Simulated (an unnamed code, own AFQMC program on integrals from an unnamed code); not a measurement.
# ZrS+ (doublet): AFQMC on the coupled-cluster ladder, def2-TZVPP

How near does AFQMC come to the top of the ladder for ZrS+ (doublet)?

Method: def2-TZVPP, frozen cores; program: unnamed code, Gaussian basis, and an in-house AFQMC program on its integrals; all values are calculated.

To be run: PBE (unrestricted); CCSD(T) on UHF; r2SCAN (unrestricted); PBE0 (unrestricted); B3LYP (unrestricted); wB97M-V (unrestricted); CCSDT(Q) on UHF; B2PLYP (unrestricted); CCSD(T) on UHF; Phaseless AFQMC, CISD trial on UHF.

1 further run of the same task is left out (it didn't finish).

### 1 The geometry

The geometry is a PBE0/def2-TZVP stationary point (not a proven minimum) of the parent state, kept for this charge and spin. No spin-orbit coupling is included. Elements past krypton take def2 core potentials.

2 atoms, charge 1, spin multiplicity 2.

Atoms are counted from 1 here; the program's logs count them from 0.

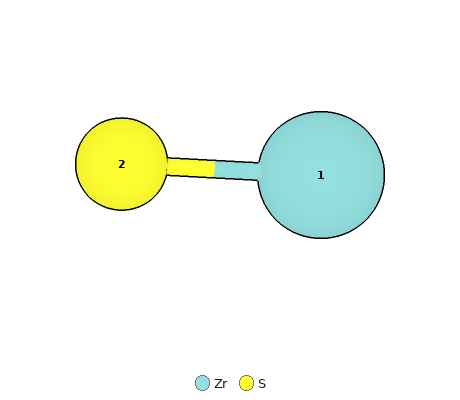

The structure; zirconium light teal, sulfur yellow; atoms are numbered from 1 in the order of the file.

As a file:

```xyz
2
SZr
Zr    0.0000    0.0000    0.0000
S     0.0000    0.0000    2.1434
```

### 2 PBE (unrestricted)

The input, in.yaml:

```yaml
crystal:
  periodic: [false, false, false]
  atoms:
    - {symbol: Zr, position_ang: [0.000000, 0.000000, 0.000000]}
    - {symbol: S, position_ang: [0.000000, 0.000000, 2.143378]}
basis:
  gaussian: {orbitals: def2-TZVPP}
total_charge: 1
magnetization: {spin_polarized: true, initial_magnetization: 1}
hamiltonian: {xc: {name: PBE}}
output: {orbitals: {seedname: orbitals}}
```

On the command line:

```bash
dft run in.yaml --threads 1 --pin off --events-out ev --progress --plain --max-ram 5632MiB --backend cpu
```

Output:

```text
Functional definition: PBE
  name "PBE"
  cite "Perdew, Burke & Ernzerhof, Phys. Rev. Lett. 77, 3865 (1996) doi:10.1103/PhysRevLett.77.3865"
  parent pbe
  parameter kappa = 0.804
  parameter beta = 0.06672455060314922
  exchange = pbe_x(kappa = kappa, mu = beta*pi^2/3)
  correlation = pbe_c(beta = beta)
596 factors; their error is unknown
mean field evaluation 1: about -12087.8502 eV, gradient 5.1e1 eV
mean field evaluation 2: about -11856.2141 eV, gradient 1.6e2 eV
mean field evaluation 4: about -12093.9687 eV, gradient 4.4e1 eV
mean field evaluation 8: about -12103.9718 eV, gradient 1.9e-1 eV
mean field evaluation 16: about -12103.9661 eV, gradient 7.2e-5 eV
mean field evaluation 32: about -12103.9685 eV, gradient 1.8e-5 eV
mean field evaluation 64: about -12103.9685 eV, gradient 3.5e-4 eV
mean field evaluation 96: about -12102.5424 eV, gradient 5.4e-3 eV
mean field evaluation 128: about -12102.6680 eV, gradient 1.1e0 eV
mean field -12103.96853035 eV, -444.8126391258 hartree, gradient 9.0e-6 eV, S^2 0.759635; 12 other end points of the search recorded, 0 dependent functions left out
reference -12103.96856628 eV, -444.8126404464 hartree; 14, 13 occupied and 84, 85 virtual orbitals, 596 factors
Total energy: -12103.96856628 eV, -444.8126404464 hartree
```

Run time: 20 s. Hardware: 1 thread of AMD EPYC 7R13 (Zen 3), shared host; peak memory 1.8 GiB.

From the report: ⟨S²⟩ of the determinant 0.760 (pure doublet: 0.75).

### 3 CCSD(T) on UHF

in.yaml: that of step 2 with these lines changed.

```diff
@@ -9,3 +9,2 @@
 magnetization: {spin_polarized: true, initial_magnetization: 1}
-hamiltonian: {xc: {name: PBE}}
-output: {orbitals: {seedname: orbitals}}
+correlation: {method: ccsd_t, electrons: outside_noble_gas, hamiltonian_folder: ham}
```

On the command line:

```bash
dft run in.yaml --threads 1 --pin off --events-out ev --progress --plain --max-ram 16896MiB --backend cuda --devices 0, --max-vram 18GiB
```

Output (excerpt; [...] marks lines left out):

```text
Functional definition: HF
  name "HF"
  cite "Fock, Z. Phys. 61, 126 (1930) doi:10.1007/BF01340294"
  parent pbe
[...]
615 factors; integrals over basis functions are off by at most 1.4e-3 eV
[...]
mean field -12077.20653852 eV, -443.8291540662 hartree, gradient 2.1e-6 eV, S^2 0.858255; 37 other end points of the search recorded, 0 dependent functions left out
determinant -12077.20653852 eV, -443.8291540662 hartree, with singles and doubles -12084.01263589 eV, -444.0792735311 hartree
determinant -12076.72113331 eV, -443.8113157534 hartree, with singles and doubles -12083.72733461 eV, -444.0687889025 hartree
determinant -12076.08515557 eV, -443.7879440027 hartree, with singles and doubles -12081.71861819 eV, -443.9949699354 hartree
determinant -12076.07853479 eV, -443.7877006937 hartree, with singles and doubles -12081.71235058 eV, -443.9947396050 hartree
[...]
determinant -12074.53690630 eV, -443.7310468914 hartree, with singles and doubles -12080.69339509 eV, -443.9572936813 hartree
determinant -12074.51920366 eV, -443.7303963314 hartree, with singles and doubles -12080.68375012 eV, -443.9569392354 hartree
determinant -12077.20653852 eV, -443.8291540662 hartree, with singles and doubles -12083.98494444 eV, -444.0782558890 hartree
determinant -12076.72113331 eV, -443.8113157534 hartree, with singles and doubles -12083.70142887 eV, -444.0678368838 hartree
9 core orbitals not correlated: weight in the atoms' cores, before any rotation towards them, 0.991 or more for the frozen orbitals, at most 0.007 for the correlated occupied ones
reference -12077.20653852 eV, -443.8291540662 hartree; 5, 4 occupied and 84, 85 virtual orbitals, 615 factors
second order -6.55683213 eV of doubles, -0.00000000 eV of singles
cycle   1  -6.77840444 eV  change    1.5e-6 eV  update   5.7e-6
perturbative correction -0.56623972 eV, -0.0208089259 hartree
Total energy: -12084.55118269 eV, -444.0990647607 hartree
```

Wall time 42 s (1 × NVIDIA H100 80GB HBM3 with 1 thread of AMD EPYC 7R13 (Zen 3), shared host); peak host memory 1.8 GiB.

From the report: ⟨S²⟩ of the determinant 0.858 (pure doublet: 0.75); correlation -7.3446 eV; T1 0.044; largest double amplitude 0.05.

This run also writes the integrals to the folder ham.

### 4 r2SCAN (unrestricted)

in.yaml: that of step 3 with these lines changed.

```diff
@@ -9,2 +9,2 @@
 magnetization: {spin_polarized: true, initial_magnetization: 1}
-correlation: {method: ccsd_t, electrons: outside_noble_gas, hamiltonian_folder: ham}
+hamiltonian: {xc: {name: r2SCAN}}
```

On the command line:

```bash
dft run in.yaml --threads 1 --pin off --events-out ev --progress --plain --max-ram 5632MiB --backend cpu
```

Output (excerpt; [...] marks lines left out):

```text
Functional definition: r2SCAN
  name "r2SCAN"
  cite "Furness, Kaplan, Ning, Perdew & Sun, J. Phys. Chem. Lett. 11, 8208 (2020) doi:10.1021/acs.jpclett.0c02405"
  cite "Furness, Kaplan, Ning, Perdew & Sun, J. Phys. Chem. Lett. 11, 9248 (2020) doi:10.1021/acs.jpclett.0c03077"
  parent r2scan
[...]
596 factors; their error is unknown
[...]
mean field -12108.06204196 eV, -444.9630729027 hartree, gradient 4.3e-6 eV, S^2 0.766827; 9 other end points of the search recorded, 0 dependent functions left out
reference -12108.06205638 eV, -444.9630734326 hartree; 14, 13 occupied and 84, 85 virtual orbitals, 596 factors
Total energy: -12108.06205638 eV, -444.9630734326 hartree
```

It took 37 s on 1 thread of AMD EPYC 7R13 (Zen 3), shared host; peak memory 1.8 GiB.

From the report: ⟨S²⟩ of the determinant 0.767 (pure doublet: 0.75).

### 5 PBE0 (unrestricted)

in.yaml: that of step 4 with these lines changed.

```diff
@@ -9,2 +9,3 @@
 magnetization: {spin_polarized: true, initial_magnetization: 1}
-hamiltonian: {xc: {name: r2SCAN}}
+hamiltonian: {xc: {name: PBE0}}
+output: {orbitals: {seedname: orbitals}}
```

The command is unchanged.

Output:

```text
Functional definition: PBE0
  name "PBE0"
  cite "Adamo & Barone, J. Chem. Phys. 110, 6158 (1999) doi:10.1063/1.478522"
  cite "Perdew, Burke & Ernzerhof, Phys. Rev. Lett. 77, 3865 (1996) doi:10.1103/PhysRevLett.77.3865"
  parent pbe
  parameter a = 0.25
  parameter kappa = 0.804
  parameter beta = 0.06672455060314922
  exchange = (1 - a)*pbe_x(kappa = kappa, mu = beta*pi^2/3) + a*exact_x
  correlation = pbe_c(beta = beta)
705 factors; their error is unknown
mean field evaluation 1: about -12091.4976 eV, gradient 4.5e1 eV
mean field evaluation 2: about -11929.7406 eV, gradient 1.5e2 eV
mean field evaluation 4: about -12101.8175 eV, gradient 1.8e1 eV
mean field evaluation 8: about -12103.7300 eV, gradient 1.1e-1 eV
mean field evaluation 16: about -12104.0014 eV, gradient 1.4e0 eV
mean field evaluation 32: about -12103.9002 eV, gradient 4.0e0 eV
mean field -12104.08728650 eV, -444.8170033338 hartree, gradient 4.8e-6 eV, S^2 0.766562; 3 other end points of the search recorded, 0 dependent functions left out
reference -12104.08731278 eV, -444.8170042995 hartree; 14, 13 occupied and 84, 85 virtual orbitals, 705 factors
Total energy: -12104.08731278 eV, -444.8170042995 hartree
```

Run time: 8 s. Hardware: 1 thread of AMD EPYC 7R13 (Zen 3), shared host; peak memory 1.8 GiB.

From the report: ⟨S²⟩ of the determinant 0.767 (pure doublet: 0.75).

### 6 B3LYP (unrestricted)

in.yaml: that of step 5 with these lines changed.

```diff
@@ -9,3 +9,2 @@
 magnetization: {spin_polarized: true, initial_magnetization: 1}
-hamiltonian: {xc: {name: PBE0}}
-output: {orbitals: {seedname: orbitals}}
+hamiltonian: {xc: {name: B3LYP}}
```

Launched as before.

Output (excerpt; [...] marks lines left out):

```text
Functional definition: B3LYP
  name "B3LYP"
  cite "Stephens, Devlin, Chabalowski & Frisch, J. Phys. Chem. 98, 11623 (1994) doi:10.1021/j100096a001"
  cite "Becke, Phys. Rev. A 38, 3098 (1988) doi:10.1103/PhysRevA.38.3098"
  cite "Lee, Yang & Parr, Phys. Rev. B 37, 785 (1988) doi:10.1103/PhysRevB.37.785"
  cite "Vosko, Wilk & Nusair, Can. J. Phys. 58, 1200 (1980) doi:10.1139/p80-159"
[...]
642 factors; their error is unknown
[...]
mean field -12109.01275525 eV, -444.9980109718 hartree, gradient 7.1e-6 eV, S^2 0.759501; 5 other end points of the search recorded, 0 dependent functions left out
reference -12109.01294762 eV, -444.9980180411 hartree; 14, 13 occupied and 84, 85 virtual orbitals, 642 factors
Total energy: -12109.01294762 eV, -444.9980180411 hartree
```

Run time: 9 s. Hardware: 1 thread of AMD EPYC 7R13 (Zen 3), shared host; peak memory 1.8 GiB.

From the report: ⟨S²⟩ of the determinant 0.760 (pure doublet: 0.75).

### 7 wB97M-V (unrestricted)

in.yaml: that of step 6 with these lines changed.

```diff
@@ -9,2 +9,3 @@
 magnetization: {spin_polarized: true, initial_magnetization: 1}
-hamiltonian: {xc: {name: B3LYP}}
+hamiltonian: {xc: {name: wB97M-V}}
+output: {orbitals: {seedname: orbitals}}
```

The command is unchanged.

Output (excerpt; [...] marks lines left out):

```text
Functional definition: wB97M-V
  name "wB97M-V"
  cite "Mardirossian & Head-Gordon, J. Chem. Phys. 144, 214110 (2016) doi:10.1063/1.4952647"
  cite "Becke, J. Chem. Phys. 107, 8554 (1997) doi:10.1063/1.475007"
  cite "Vydrov & Van Voorhis, J. Chem. Phys. 133, 244103 (2010) doi:10.1063/1.3521275"
  # Of w^i u^j: cxij and so on, Table III.
[...]
  gx(w, u) = 1 - cx + cx01*u + cx10*w
  gss(w, u) = css00 + css04*u^4 + css10*w + css20*w^2 + css43*w^4*u^3
  gos(w, u) = cos00 + cos10*w + (cos20 + cos21*u)*w^2 + (cos60 + cos61*u)*w^6
[...]
      + integral(e_c_pw_mod_opposite_spin*gos(b97_w_opposite, b97_u_opposite)) + vv10(b, c)
621 factors; their error is unknown
130 factors; integrals over basis functions are off by at most 1.4e-4 eV
[...]
mean field -12105.23290479 eV, -444.8591040294 hartree, gradient 1.0e-5 eV, S^2 0.760372; 4 other end points of the search recorded, 0 dependent functions left out
reference -12105.23294546 eV, -444.8591055241 hartree; 14, 13 occupied and 84, 85 virtual orbitals, 621 factors
Total energy: -12105.23294546 eV, -444.8591055241 hartree
```

Wall time 31 s (1 thread of AMD EPYC 7R13 (Zen 3), shared host); peak memory 1.8 GiB.

From the report: ⟨S²⟩ of the determinant 0.760 (pure doublet: 0.75).

[end of part 1 of 2]
